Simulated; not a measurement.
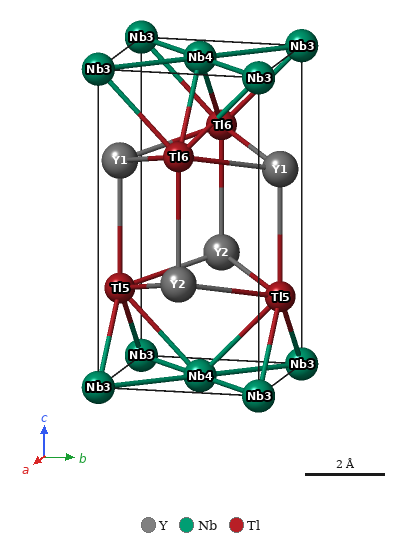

Fig. 1: The structure (ball-and-stick view of the cell of the calculation, seen slightly off an axis; atoms are numbered from 1 in the order of the input).

# Run report: YNbTl, single-point calculation

The run: single-point calculation of YNbTl (6 atoms in the cell). Method and program: DFT, PBE, plane waves, PAW, no spin polarisation.

The structure was made by a generator, so it may or may not be a known phase. Figures and captions count atoms from 1; the log counts them from 0 in places.

Input:
```yaml
crystal:
  lattice:
    - [4.2214071252, 0.0, 0.0]
    - [0.0, 4.2214071252, 0.0]
    - [0.0, 0.0, 8.2613652482]
  atoms:
    - { symbol: "Y", position: [0.5, 0.0, 0.6626614783] }
    - { symbol: "Y", position: [0.0, 0.5, 0.3373385217] }
    - { symbol: Nb, position: [0.0, 0.0, 0.0] }
    - { symbol: Nb, position: [0.5, 0.5, 0.0] }
    - { symbol: Tl, position: [0.5, 0.0, 0.262033567] }
    - { symbol: Tl, position: [0.0, 0.5, 0.737966433] }
basis:
  ecutwfc: 420
kpoints:
  mp_grid: { grid: [8, 8, 5] }
hamiltonian:
  xc: pbe
scf:
  occupations: { method: gaussian, width: 0.1 }
output:
  forces: true
  eigenvalues: true
  stress: true
```

Run as:
```bash
dft run input.yaml --threads 1 --pin off --max-ram 2560MiB --backend cpu --events-out ev --progress --plain --runs-dir out
```

What the program printed:
```
Engine: dft, aarch64-unknown-linux-gnu
Pseudopotentials: kind: paw
Pseudopotential: Y, paw, valence charge 11, recommended cutoff 420 eV (normal), Y.paw
Pseudopotential: Nb, paw, valence charge 13, recommended cutoff 420 eV (normal), Nb.paw
Pseudopotential: Tl, paw, valence charge 13, recommended cutoff 420 eV (normal), Tl.paw
Functional definition: PBE
  parameter kappa = 0.804
  parameter beta = 0.06672455060314922
  exchange = pbe_x(kappa = kappa, mu = beta*pi^2/3)
  correlation = pbe_c(beta = beta)
Crystal: 6 atoms, lattice volume = 147.220 Å³
Basis set: ecut = 420 eV, 2831 PW (Γ), exchange–correlation on 60×60×120 points (8 copies of the dense FFT grid, shifted against one another)
Bands: 45, of which v1, the nominal top of the filled ones, is band 37 counted from 1 (36 counted from 0)
Symmetry: 16 space group operations
Space group: P4/nmm (ITA 129), of the structure as read, at distance tolerance 5.3e-5 Å
k-points: 45 of 320
Non-local potential: Y, projectors of the file, l = 0: 3, l = 1: 2, l = 2: 2, l = 3: 1
Non-local potential: Nb, projectors of the file, l = 0: 3, l = 1: 2, l = 2: 2, l = 3: 1
Non-local potential: Tl, projectors of the file, l = 0: 2, l = 1: 2, l = 2: 2, l = 3: 1
PAW form: soft (Blöchl's): semilocal exchange-correlation on the pseudo side does not see the compensation charge
PAW one-centre angular grid: Y, 590 points (default); XC on 64 Gauss nodes
PAW one-centre angular grid: Nb, 590 points (default); XC on 64 Gauss nodes
PAW one-centre angular grid: Tl, 590 points (default); XC on 64 Gauss nodes
Initial density: superposition of atomic densities (neutral atoms: chi_scale 0, normalization atom), corrected by the library's trained network
Initial wavefunctions: pseudopotential atomic-orbital guess
Functional: x = pbe(κ = 0.804, μ = 0.2195149727645171), c = pbe(β = 0.06672455060314922)
SCF iter   1: F=—  HF=-39690.762603 eV  |F-HF|=—  |Δ(HF+E_count)|=         —  Δρ=1.04e-2  dr2=1.49e0  ethr=1.77e-3  ⟨swp⟩=5.6  Hψ=7715  notcnv=0
preconditioner: auto → Kerker (q_TF=auto, 2.433 Å⁻¹)  [metal: Δε(μ)=0.005 eV  Ē_g=11.698 eV  σ=0.100 eV  W_gap=0.03  n_scr=38 (ndim 8)  ℏωp=22.5 eV  f_vac=0.000  D(μ)=3.88/eV (n_scr^D=28)]
SCF iter   2: F=—  HF=-39690.691712 eV  |F-HF|=—  |Δ(HF+E_count)|=   7.09e-2  Δρ=5.32e-3  dr2=4.38e-1  ethr=1.77e-3  ⟨swp⟩=1.0  Hψ=2385  notcnv=0
SCF iter   3: F=—  HF=-39690.662182 eV  |F-HF|=—  |Δ(HF+E_count)|=   2.95e-2  Δρ=1.11e-3  dr2=4.43e-3  ethr=5.92e-4  ⟨swp⟩=1.9  Hψ=2093  notcnv=0  defer=2
SCF iter   4: F=—  HF=-39690.661589 eV  |F-HF|=—  |Δ(HF+E_count)|=   5.93e-4  Δρ=2.53e-4  dr2=3.55e-4  ethr=5.98e-6  ⟨swp⟩=2.0  Hψ=2355  notcnv=0  defer=2
SCF iter   5: F=—  HF=-39690.661536 eV  |F-HF|=—  |Δ(HF+E_count)|=   5.28e-5  Δρ=6.76e-5  dr2=1.24e-5  ethr=4.79e-7  ⟨swp⟩=2.0  Hψ=2341  notcnv=0  defer=2
SCF iter   6: F=—  HF=-39690.661533 eV  |F-HF|=—  |Δ(HF+E_count)|=   2.60e-6  Δρ=2.10e-5  dr2=9.57e-7  ethr=1.68e-8  ⟨swp⟩=2.0  Hψ=2802  notcnv=0  defer=66
SCF iter   7: F=—  HF=-39690.661533 eV  |F-HF|=—  |Δ(HF+E_count)|=   6.17e-8  Δρ=5.63e-6  dr2=1.02e-7  ethr=1.35e-10  ⟨swp⟩=10.2  Hψ=8378  notcnv=0
SCF iter   8: F=-39690.661533 eV  HF=-39690.661533 eV  |F-HF|=1.11e-9  |Δ(HF+E_count)|=   1.02e-8  Δρ=1.41e-6  dr2=3.77e-9  ethr=1.35e-10  ⟨swp⟩=3.9  Hψ=5746  notcnv=0
SCF 1 converged in 8 iterations: F = -39690.661533 eV  dr2 = 3.77e-9
  greatest PAW one-centre occupation: 0.998 electrons in one spin orbital (limit 2), on the Nb atom at site 3 (counted from 0), in its partial waves of l = 0
SCF converged after 8 iterations
Free energy (F): -39690.661533 eV
Harris-Foulkes:  -39690.661533 eV  (|F-HF|=1.11e-9)
Internal energy: -39690.642827 eV  (E = F + TS)
E sigma→0 (E₀):  -39690.652180 eV
Entropy (-TS):   -0.018707 eV (-3.118 meV/atom)
Fermi energy:    12.657710 eV
--- Per-component energies (eV) ---
  E_band       = -370.376360
  E_kinetic    = 2066.658917
  E_local      = -4927.273038  (includes V_loc(G=0)·N_el)
  E_nonlocal   = 970.692750
  E_hartree    = 1750.063860
  E_xc         = -1157.769252
  E_vxc        = -1107.546910  (∫ρ·V_xc dr)
  E_paw        = -32129.541738  (= ΣΔE_a)
  E_vpaw       = -873.034982  (= ΣTr[D̂ρ^β])
  E_aug_tail   = 0.000088  (compensation charges beyond the density's cutoff)
  E_ewald      = -6263.474413
  E_smearing   = -0.018707  (= −TS)
  E_closure    = 0.000000  (closes the sum)
  Σ components = -39690.661533   (vs F -39690.661533, Δ=0.00e0)
--- Forces (eV/Å), atoms counted from 1 ---
  atom   1  Y      0.00000000     0.00000000     0.01077093
  atom   2  Y      0.00000000     0.00000000    -0.01077093
  atom   3  Nb     0.00000000     0.00000000     0.00000000
  atom   4  Nb     0.00000000     0.00000000     0.00000000
  atom   5  Tl     0.00000000     0.00000000     0.01559739
  atom   6  Tl     0.00000000     0.00000000    -0.01559739
  max |Σ_I F_I| component: 3.47e-18 eV/Å
--- Stress (GPa, compression-positive) ---
        0.089596       0.000000       0.000000
        0.000000       0.089596       0.000000
        0.000000       0.000000      -0.003241
  P = ⅓ Tr σ = 0.0587 GPa (0.587 kbar)
--- Band table (eV; the first three rows and the last of 45) ---
  k-point 0: bands = ["-42.1061", "-41.9812", "-30.0015", "-29.9916", "-18.3448", "-18.3448", "-18.2167", "-18.0724", "-17.8048", "-17.8048", "-10.0277", "-10.0277", "-10.0165", "-9.9858", "-9.9858", "-9.9328", "1.3351", "1.3599", "1.3735", "1.3840", "1.4452", "1.4593", "1.4870", "1.4870", "1.5045", "1.5045", "4.4380", "5.5190", "8.8787", "10.1580", "10.9904", "11.3357", "11.3357", "11.9430", "12.3468", "12.4487", "13.9873", "14.0252", "14.0252", "14.2440", "14.2440", "14.4058", "14.7628", "15.5505", "15.6253"]
  k-point 1: bands = ["-42.1061", "-41.9812", "-30.0016", "-29.9916", "-18.3448", "-18.3448", "-18.2167", "-18.0724", "-17.8047", "-17.8047", "-10.0279", "-10.0279", "-10.0149", "-9.9856", "-9.9856", "-9.9346", "1.3381", "1.3612", "1.3722", "1.3810", "1.4465", "1.4596", "1.4801", "1.4801", "1.5112", "1.5112", "4.5234", "5.3969", "8.9526", "10.0170", "10.9904", "11.3600", "11.3600", "11.9378", "12.4112", "12.5273", "13.6307", "14.0210", "14.0210", "14.2316", "14.2316", "14.7007", "15.1348", "15.3330", "15.3330"]
  k-point 2: bands = ["-42.1061", "-41.9812", "-30.0016", "-29.9915", "-18.3448", "-18.3448", "-18.2167", "-18.0724", "-17.8047", "-17.8047", "-10.0282", "-10.0282", "-10.0122", "-9.9853", "-9.9853", "-9.9376", "1.3440", "1.3645", "1.3688", "1.3750", "1.4487", "1.4599", "1.4730", "1.4730", "1.5180", "1.5180", "4.7545", "5.1081", "9.1493", "9.7015", "10.9903", "11.4016", "11.4016", "12.0112", "12.4663", "12.7600", "13.1440", "13.8969", "13.8969", "14.4596", "14.4596", "14.8644", "14.8644", "15.2386", "15.5280"]
  k-point 44: bands = ["-42.0428", "-42.0428", "-29.9914", "-29.9914", "-18.4271", "-18.4271", "-18.1419", "-18.1419", "-17.7494", "-17.7494", "-10.0962", "-10.0962", "-10.0359", "-10.0359", "-9.9629", "-9.9629", "1.3533", "1.3533", "1.4535", "1.4535", "1.4842", "1.4842", "1.5337", "1.5337", "1.5872", "1.5872", "6.1267", "6.1267", "10.0711", "10.0711", "11.2487", "11.2487", "11.7480", "11.7480", "11.7773", "11.7773", "12.1814", "12.1814", "12.8508", "12.8508", "14.2952", "14.2952", "15.1752", "15.1752", "16.6384"]
```

Key numbers:

| quantity | value |
| --- | --- |
| outcome | converged |
| space group (tolerance 0.01 Å) | P4/nmm (129) |
| electrons treated | 74 |
| free energy | −39690.6615 eV |
| Fermi energy | 12.658 eV |
| gap on the k-point mesh | none (metallic) |
| pressure | 0.06 GPa |
| largest force (length of the vector) | 0.016 eV/Å |
| hardware | 1 thread of Arm Neoverse V2, 24 GiB of memory available, shared host |
| wall time | 14 s |
| peak memory | 0.53 GiB |

Remarks:

Settings chosen away from the usual ones: kpoints.mp_grid.grid set to [8, 8, 5] (from [10, 10, 6]). These settings are looser than, or depart from, a standard set-up, so the numbers are not reference values for this system. Spin–orbit coupling is left out, which matters for Tl.
